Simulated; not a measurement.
Run report: TiCoCO, geometry relaxation (part 1 of 4)

System: TiCoCO (interface cell, 16 atoms in the cell).
Method: DFT PBEsol, scalar-relativistic, plane waves, PAW, spin-polarised.

The structure derives from an entry of the Crystallography Open Database. It belongs to a series of runs on one base structure; here: coherent stack. Figures and captions count atoms from 1; the log counts them from 0 in places.

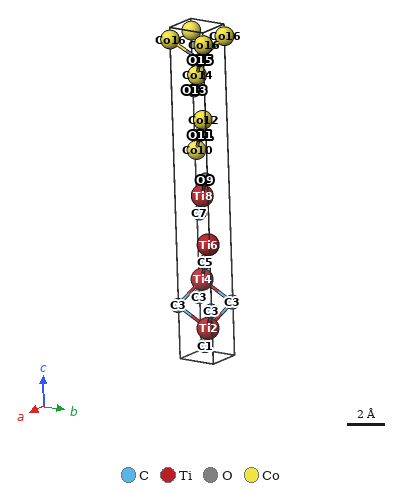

**Figure 1.** The starting structure (ball-and-stick view of the reduced cell, seen slightly off an axis; atoms are numbered from 1 in the order of the input). An atom can appear more than once, as a periodic image.

Input
```yaml
crystal:
  lattice:
    - [3.0358717253, 0.0, 0.0]
    - [-1.5179358626, 2.6291420367, 0.0]
    - [12.1420518858, 7.0102169248, 18.8537491738]
  atoms:
    - { symbol: C, position: [0.1919104515, 0.5959552257, 0.0265199243] }
    - { symbol: Ti, position: [0.1746877315, 0.0873438657, 0.0922569525] }
    - { symbol: C, position: [0.1574650115, 0.5787325058, 0.1579939807] }
    - { symbol: Ti, position: [0.1402422916, 0.0701211458, 0.223731009] }
    - { symbol: C, position: [0.1230195716, 0.5615097858, 0.2894680372] }
    - { symbol: Ti, position: [0.1057968517, 0.0528984258, 0.3552050655] }
    - { symbol: C, position: [0.0885741317, 0.5442870659, 0.4209420937] }
    - { symbol: Ti, position: [0.0713514117, 0.0356757059, 0.486679122] }
    - { symbol: O, position: [0.0713514117, 0.5356757059, 0.549179122], spin: 0.3 }
    - { symbol: Co, position: [0.0885741317, 0.0442870659, 0.6084420937], spin: 2.51 }
    - { symbol: O, position: [0.1057968517, 0.5528984258, 0.6677050655], spin: 0.3 }
    - { symbol: Co, position: [0.1230195716, 0.0615097858, 0.7269680372], spin: 2.51 }
    - { symbol: O, position: [0.1402422916, 0.5701211458, 0.786231009], spin: 0.3 }
    - { symbol: Co, position: [0.1574650115, 0.0787325058, 0.8454939807], spin: 2.51 }
    - { symbol: O, position: [0.1746877315, 0.5873438657, 0.9047569525], spin: 0.3 }
    - { symbol: Co, position: [0.1919104515, 0.0959552257, 0.9640199243], spin: 2.51 }
basis:
  ecutwfc: 420
kpoints:
  mp_grid: { grid: [12, 12, 2] }
hamiltonian:
  xc: pbesol
scf:
  occupations: { method: gaussian, width: 0.1 }
output:
  forces: true
  stress: true
  eigenvalues: true
  populations: true
  write_density: true
  write_potential: true
  elf: true
  volumetric_format: npy
magnetization:
  spin_polarized: true
relax:
  adjacent_minimum: "off"
  f_tol: 0.02
  max_steps: 70
  cell: { fix: [a, b, gamma], stress_tol: 0.15 }
```

Hardware: 2 threads of AMD EPYC (Zen 3), 189 GiB of memory available, shared host.

Command:
```bash
dft run input.yaml --threads 2 --pin off --max-ram 5120MiB --backend cpu --events-out ev --progress --plain --runs-dir out
```

What the program printed
```
Engine: dft, x86_64-unknown-linux-gnu
Pseudopotentials: kind: paw
Pseudopotential: C, paw, valence charge 4, recommended cutoff 420 eV (normal), C.paw
Pseudopotential: Ti, paw, valence charge 12, recommended cutoff 420 eV (normal), Ti.paw
Pseudopotential: O, paw, valence charge 6, recommended cutoff 420 eV (normal), O.paw
Pseudopotential: Co, paw, valence charge 17, recommended cutoff 420 eV (normal), Co.paw
Functional definition: PBEsol
  exchange = pbesol_x
  correlation = pbesol_c
Crystal: 16 atoms, lattice volume = 150.486 Å³
Basis set: ecut = 420 eV, 2913 PW (Γ), exchange–correlation on 48×48×320 points (8 copies of the dense FFT grid, shifted against one another)
Bands: 101, of which v1, the nominal top of the filled ones, is band 78 counted from 1 (77 counted from 0)
Symmetry: 2 space group operations
Space group: Cm (ITA 8), of the structure as read, at distance tolerance 5.3e-5 Å
Magnetic group: BNS 8.32 (UNI 39), of the structure as read, at distance tolerance 5.3e-5 Å
k-points: 86 of 288 (time reversal used)
Non-local potential: C, projectors of the file, l = 0: 2, l = 1: 2, l = 2: 1
Non-local potential: Ti, projectors of the file, l = 0: 3, l = 1: 2, l = 2: 3, l = 3: 1
Non-local potential: O, projectors of the file, l = 0: 2, l = 1: 2, l = 2: 1
Non-local potential: Co, projectors of the file, l = 0: 3, l = 1: 2, l = 2: 3, l = 3: 1
PAW form: soft (Blöchl's): semilocal exchange-correlation on the pseudo side does not see the compensation charge
PAW frozen core: C, regenerated for the run's functional, and the local potential with it (the file was generated under x = pbe(κ = 0.804, μ = 0.2195149727645171), c = pbe(β = 0.06672455060314922))
PAW frozen core: Ti, regenerated for the run's functional, and the local potential with it (the file was generated under x = pbe(κ = 0.804, μ = 0.2195149727645171), c = pbe(β = 0.06672455060314922))
PAW frozen core: O, regenerated for the run's functional, and the local potential with it (the file was generated under x = pbe(κ = 0.804, μ = 0.2195149727645171), c = pbe(β = 0.06672455060314922))
PAW frozen core: Co, regenerated for the run's functional, and the local potential with it (the file was generated under x = pbe(κ = 0.804, μ = 0.2195149727645171), c = pbe(β = 0.06672455060314922))
PAW one-centre angular grid: C, 110 points (default); XC on 64 Gauss nodes
PAW one-centre angular grid: Ti, 590 points (default); XC on 64 Gauss nodes
PAW one-centre angular grid: O, 110 points (default); XC on 64 Gauss nodes
PAW one-centre angular grid: Co, 590 points (default); XC on 64 Gauss nodes
Initial density: superposition of atomic densities (chi_scale 0.1, normalization cell, long waves of neutral atoms (reshape's long-wave potential 22.26 eV rms, cloud 2.26 Å wide))
Starting moments: Σ|m| = 11.24 μB on 8 of 16 sites
Initial wavefunctions: pseudopotential atomic-orbital guess
Functional: x = pbesol(κ = 0.804, μ = 0.12345679012345678), c = pbesol(β = 0.046)
SCF iter   1: F=—  HF=-33520.682780 eV  |F-HF|=—  |Δ(HF+E_count)|=         —  Δρ=1.10e-1 (↑1.01e-1 ↓1.10e-1)  dr2=9.22e2  dr2_m=7.44e-1  M=10.708 μB ∫|m|=10.922 μB  β_m=0.30  ethr=3.10e-3  ⟨swp⟩=5.8  Hψ=58625  notcnv=0
Mixer restart at iter 1: flushing history
preconditioner: auto → Kerker (q_TF=auto, 2.745 Å⁻¹)  [metal: Δε(μ)=0.001 eV  Ē_g=7.386 eV  σ=0.100 eV  W_gap=0.01  n_scr=64 (ndim 8)  ℏωp=29.0 eV  f_vac=0.000  D(μ)=18.00/eV (n_scr^D=248)]
spin=Collinear: Kerker preconditioning applied to the charge; magnetization (m = ρ↑ − ρ↓) channel mixes plain (no charge-response kernel on spin).
SCF iter   2: F=—  HF=-33503.635570 eV  |F-HF|=—  |Δ(HF+E_count)|=    1.70e1  Δρ=5.43e-2 (↑5.43e-2 ↓5.19e-2)  dr2=3.94e2  dr2_m=3.37e-1  M=10.667 μB ∫|m|=10.764 μB  β_m=0.44  ethr=3.10e-3  ⟨swp⟩=2.7  Hψ=30566  notcnv=0  defer=1898
SCF iter   3: F=—  HF=-33495.556530 eV  |F-HF|=—  |Δ(HF+E_count)|=    8.08e0  Δρ=3.72e-2 (↑3.72e-2 ↓3.09e-2)  dr2=8.93e1  dr2_m=2.83e-1  M=10.414 μB ∫|m|=10.611 μB  β_m=0.43  ethr=3.10e-3  ⟨swp⟩=3.2  Hψ=39273  notcnv=0  defer=1970
SCF iter   4: F=—  HF=-33497.170672 eV  |F-HF|=—  |Δ(HF+E_count)|=    1.61e0  Δρ=3.39e-2 (↑2.82e-2 ↓3.39e-2)  dr2=4.84e0  dr2_m=5.42e-1  M=9.725 μB ∫|m|=10.203 μB  β_m=0.62  ethr=3.10e-3  ⟨swp⟩=2.6  Hψ=22332  notcnv=0  defer=2017
SCF iter   5: F=—  HF=-33499.323531 eV  |F-HF|=—  |Δ(HF+E_count)|=    2.15e0  Δρ=2.24e-2 (↑1.55e-2 ↓2.24e-2)  dr2=1.67e0  dr2_m=3.48e-1  M=9.057 μB ∫|m|=9.710 μB  β_m=0.81  ethr=3.10e-3  ⟨swp⟩=2.3  Hψ=27974  notcnv=0  defer=2052
SCF iter   6: F=—  HF=-33499.516294 eV  |F-HF|=—  |Δ(HF+E_count)|=   1.93e-1  Δρ=1.81e-2 (↑1.81e-2 ↓1.62e-2)  dr2=1.51e0  dr2_m=1.06e-1  M=8.905 μB ∫|m|=9.404 μB  β_m=0.71  ethr=1.07e-3  ⟨swp⟩=2.5  Hψ=34498  notcnv=0  defer=2102
SCF iter   7: F=—  HF=-33499.563532 eV  |F-HF|=—  |Δ(HF+E_count)|=         —  Δρ=2.19e-2 (↑1.89e-2 ↓2.19e-2)  dr2=6.01e-1  dr2_m=4.74e-1  M=8.649 μB ∫|m|=9.015 μB  β_m=0.71  ethr=9.66e-4  ⟨swp⟩=2.2  Hψ=33558  notcnv=0  defer=2097
SCF iter   8: F=—  HF=-33499.522194 eV  |F-HF|=—  |Δ(HF+E_count)|=   4.13e-2  Δρ=1.35e-2 (↑6.12e-3 ↓1.35e-2)  dr2=8.90e-1  dr2_m=5.34e-2  M=8.704 μB ∫|m|=8.969 μB  β_m=0.79  ethr=3.85e-4  ⟨swp⟩=2.1  Hψ=34339  notcnv=0  defer=2095
SCF iter   9: F=—  HF=-33499.521335 eV  |F-HF|=—  |Δ(HF+E_count)|=   8.59e-4  Δρ=7.77e-3 (↑5.34e-3 ↓7.77e-3)  dr2=2.31e-1  dr2_m=4.56e-2  M=8.627 μB ∫|m|=8.863 μB  β_m=0.71  ethr=3.85e-4  ⟨swp⟩=2.0  Hψ=23513  notcnv=0  defer=2158
SCF iter  10: F=—  HF=-33499.505954 eV  |F-HF|=—  |Δ(HF+E_count)|=   1.54e-2  Δρ=3.97e-3 (↑2.73e-3 ↓3.97e-3)  dr2=4.92e-2  dr2_m=7.03e-3  M=8.555 μB ∫|m|=8.782 μB  β_m=0.72  ethr=1.48e-4  ⟨swp⟩=2.0  Hψ=22635  notcnv=0  defer=2221
SCF iter  11: F=—  HF=-33499.510897 eV  |F-HF|=—  |Δ(HF+E_count)|=   4.94e-3  Δρ=2.69e-3 (↑1.89e-3 ↓2.69e-3)  dr2=2.46e-2  dr2_m=1.16e-3  M=8.549 μB ∫|m|=8.767 μB  β_m=0.63  ethr=3.15e-5  ⟨swp⟩=2.0  Hψ=32526  notcnv=0  defer=2223
SCF iter  12: F=—  HF=-33499.507852 eV  |F-HF|=—  |Δ(HF+E_count)|=   3.04e-3  Δρ=1.41e-3 (↑7.07e-4 ↓1.41e-3)  dr2=5.10e-3  dr2_m=5.82e-4  M=8.551 μB ∫|m|=8.766 μB  β_m=0.65  ethr=1.58e-5  ⟨swp⟩=2.0  Hψ=32419  notcnv=0  defer=2202
SCF iter  13: F=—  HF=-33499.508032 eV  |F-HF|=—  |Δ(HF+E_count)|=   1.80e-4  Δρ=4.82e-4 (↑3.84e-4 ↓4.82e-4)  dr2=1.17e-3  dr2_m=1.08e-4  M=8.556 μB ∫|m|=8.771 μB  β_m=0.59  ethr=3.27e-6  ⟨swp⟩=2.0  Hψ=25791  notcnv=0  defer=2171
SCF iter  14: F=—  HF=-33499.507988 eV  |F-HF|=—  |Δ(HF+E_count)|=   4.43e-5  Δρ=3.79e-4 (↑2.94e-4 ↓3.79e-4)  dr2=3.93e-4  dr2_m=1.22e-4  M=8.555 μB ∫|m|=8.768 μB  β_m=0.67  ethr=7.51e-7  ⟨swp⟩=2.0  Hψ=20733  notcnv=0  defer=2166
SCF iter  15: F=—  HF=-33499.508004 eV  |F-HF|=—  |Δ(HF+E_count)|=   1.59e-5  Δρ=1.86e-4 (↑7.69e-5 ↓1.86e-4)  dr2=2.12e-4  dr2_m=9.12e-6  M=8.557 μB ∫|m|=8.769 μB  β_m=0.75  ethr=2.52e-7  ⟨swp⟩=2.0  Hψ=21673  notcnv=0  defer=2166
SCF iter  16: F=—  HF=-33499.508007 eV  |F-HF|=—  |Δ(HF+E_count)|=   2.84e-6  Δρ=1.62e-4 (↑8.87e-5 ↓1.62e-4)  dr2=9.93e-5  dr2_m=5.42e-6  M=8.558 μB ∫|m|=8.771 μB  β_m=0.70  ethr=1.36e-7  ⟨swp⟩=2.0  Hψ=19065  notcnv=0  defer=2166
SCF iter  17: F=—  HF=-33499.508003 eV  |F-HF|=—  |Δ(HF+E_count)|=   3.56e-6  Δρ=1.23e-4 (↑4.80e-5 ↓1.23e-4)  dr2=6.44e-5  dr2_m=4.27e-6  M=8.559 μB ∫|m|=8.771 μB  β_m=0.67  ethr=6.36e-8  ⟨swp⟩=2.0  Hψ=27177  notcnv=0  defer=2166
SCF iter  18: F=—  HF=-33499.508002 eV  |F-HF|=—  |Δ(HF+E_count)|=   7.28e-7  Δρ=3.87e-5 (↑2.14e-5 ↓3.87e-5)  dr2=6.56e-6  dr2_m=6.35e-7  M=8.559 μB ∫|m|=8.771 μB  β_m=0.75  ethr=4.13e-8  ⟨swp⟩=2.0  Hψ=19088  notcnv=0  defer=2166
SCF iter  19: F=—  HF=-33499.508002 eV  |F-HF|=—  |Δ(HF+E_count)|=   1.01e-7  Δρ=3.83e-5 (↑1.59e-5 ↓3.83e-5)  dr2=4.09e-6  dr2_m=2.81e-7  M=8.560 μB ∫|m|=8.772 μB  β_m=0.74  ethr=4.20e-9  ⟨swp⟩=2.0  Hψ=23107  notcnv=0  defer=2166
SCF iter  20: F=—  HF=-33499.508002 eV  |F-HF|=—  |Δ(HF+E_count)|=   5.77e-8  Δρ=2.30e-5 (↑8.67e-6 ↓2.30e-5)  dr2=1.49e-6  dr2_m=1.06e-7  M=8.559 μB ∫|m|=8.771 μB  β_m=0.71  ethr=2.62e-9  ⟨swp⟩=2.0  Hψ=20993  notcnv=0  defer=2166
SCF iter  21: F=—  HF=-33499.508002 eV  |F-HF|=—  |Δ(HF+E_count)|=   7.59e-9  Δρ=6.99e-6 (↑3.98e-6 ↓6.99e-6)  dr2=2.90e-7  dr2_m=1.55e-8  M=8.560 μB ∫|m|=8.772 μB  β_m=0.79  ethr=9.57e-10  ⟨swp⟩=2.0  Hψ=19508  notcnv=0  defer=2166
SCF iter  22: F=—  HF=-33499.508002 eV  |F-HF|=—  |Δ(HF+E_count)|=   1.16e-8  Δρ=4.98e-6 (↑1.49e-6 ↓4.98e-6)  dr2=8.39e-8  dr2_m=6.89e-9  M=8.560 μB ∫|m|=8.772 μB  β_m=0.77  ethr=1.86e-10  ⟨swp⟩=2.0  Hψ=20885  notcnv=0  defer=2166
SCF iter  23: F=—  HF=-33499.508002 eV  |F-HF|=—  |Δ(HF+E_count)|=  4.37e-10  Δρ=2.23e-6 (↑1.79e-6 ↓2.23e-6)  dr2=2.97e-8  dr2_m=4.31e-10  M=8.560 μB ∫|m|=8.772 μB  β_m=0.65  ethr=5.38e-11  ⟨swp⟩=2.0  Hψ=21270  notcnv=0  defer=2166
SCF iter  24: F=—  HF=-33499.508002 eV  |F-HF|=—  |Δ(HF+E_count)|=  8.44e-10  Δρ=8.31e-6 (↑1.08e-6 ↓8.31e-6)  dr2=1.61e-7  dr2_m=2.04e-8  M=8.560 μB ∫|m|=8.772 μB  β_m=0.62  ethr=1.90e-11  ⟨swp⟩=2.0  Hψ=25564  notcnv=0  defer=2166
SCF iter  25: F=—  HF=-33499.508002 eV  |F-HF|=—  |Δ(HF+E_count)|=  8.73e-10  Δρ=6.88e-6 (↑7.73e-7 ↓6.88e-6)  dr2=1.60e-7  dr2_m=1.46e-8  M=8.560 μB ∫|m|=8.772 μB  β_m=0.81  ethr=1.90e-11  ⟨swp⟩=1.0  Hψ=17374  notcnv=0  defer=2166
SCF iter  26: F=-33499.508002 eV  HF=-33499.508002 eV  |F-HF|=3.68e-8  |Δ(HF+E_count)|=  8.08e-10  Δρ=3.61e-6 (↑9.24e-7 ↓3.61e-6)  dr2=3.93e-8  dr2_m=3.20e-9  M=8.560 μB ∫|m|=8.772 μB  ethr=1.90e-11  ⟨swp⟩=12.6  Hψ=115777  notcnv=0
SCF 1 converged in 26 iterations: F = -33499.508002 eV  dr2 = 3.93e-8
  greatest PAW one-centre occupation: 1.004 electrons in one spin orbital (limit 2), on the Co atom at site 9 (counted from 0), in its partial waves of l = 1
relax step   1: F+E_penalty+E_count = -33499.50800225 eV  Δ(F+E_penalty+E_count) = +0.000e0 eV  max|allowed force component| = 4.228e0 eV/Å  Δτ_max = 0.0000 Å  P = -3.366 GPa  Ω = 150.486 Å³  fix = [a, b, gamma]  reactions: a -3.462, b -2.309 GPa; gamma +0.666 GPa/rad  (26 SCF iters, dr2 threshold 1.00e-7 eV, accepted)
Crystal: 16 atoms, lattice volume = 148.858 Å³
Basis set: ecut = 420 eV, 2895 PW (Γ), exchange–correlation on 48×48×320 points (8 copies of the dense FFT grid, shifted against one another)
Initial density: handed on by an earlier stage of this run
Starting moments: Σ|m| = 11.24 μB on 8 of 16 sites; this step starts from the density that it was given
Initial wavefunctions: those handed on with the density
```

Timing: the PBEsol cell relaxation behind this (16 atoms in its input) took 87 min of wall time on 2 threads of AMD EPYC (Zen 3). The machine was shared with other jobs. The program was a development build.
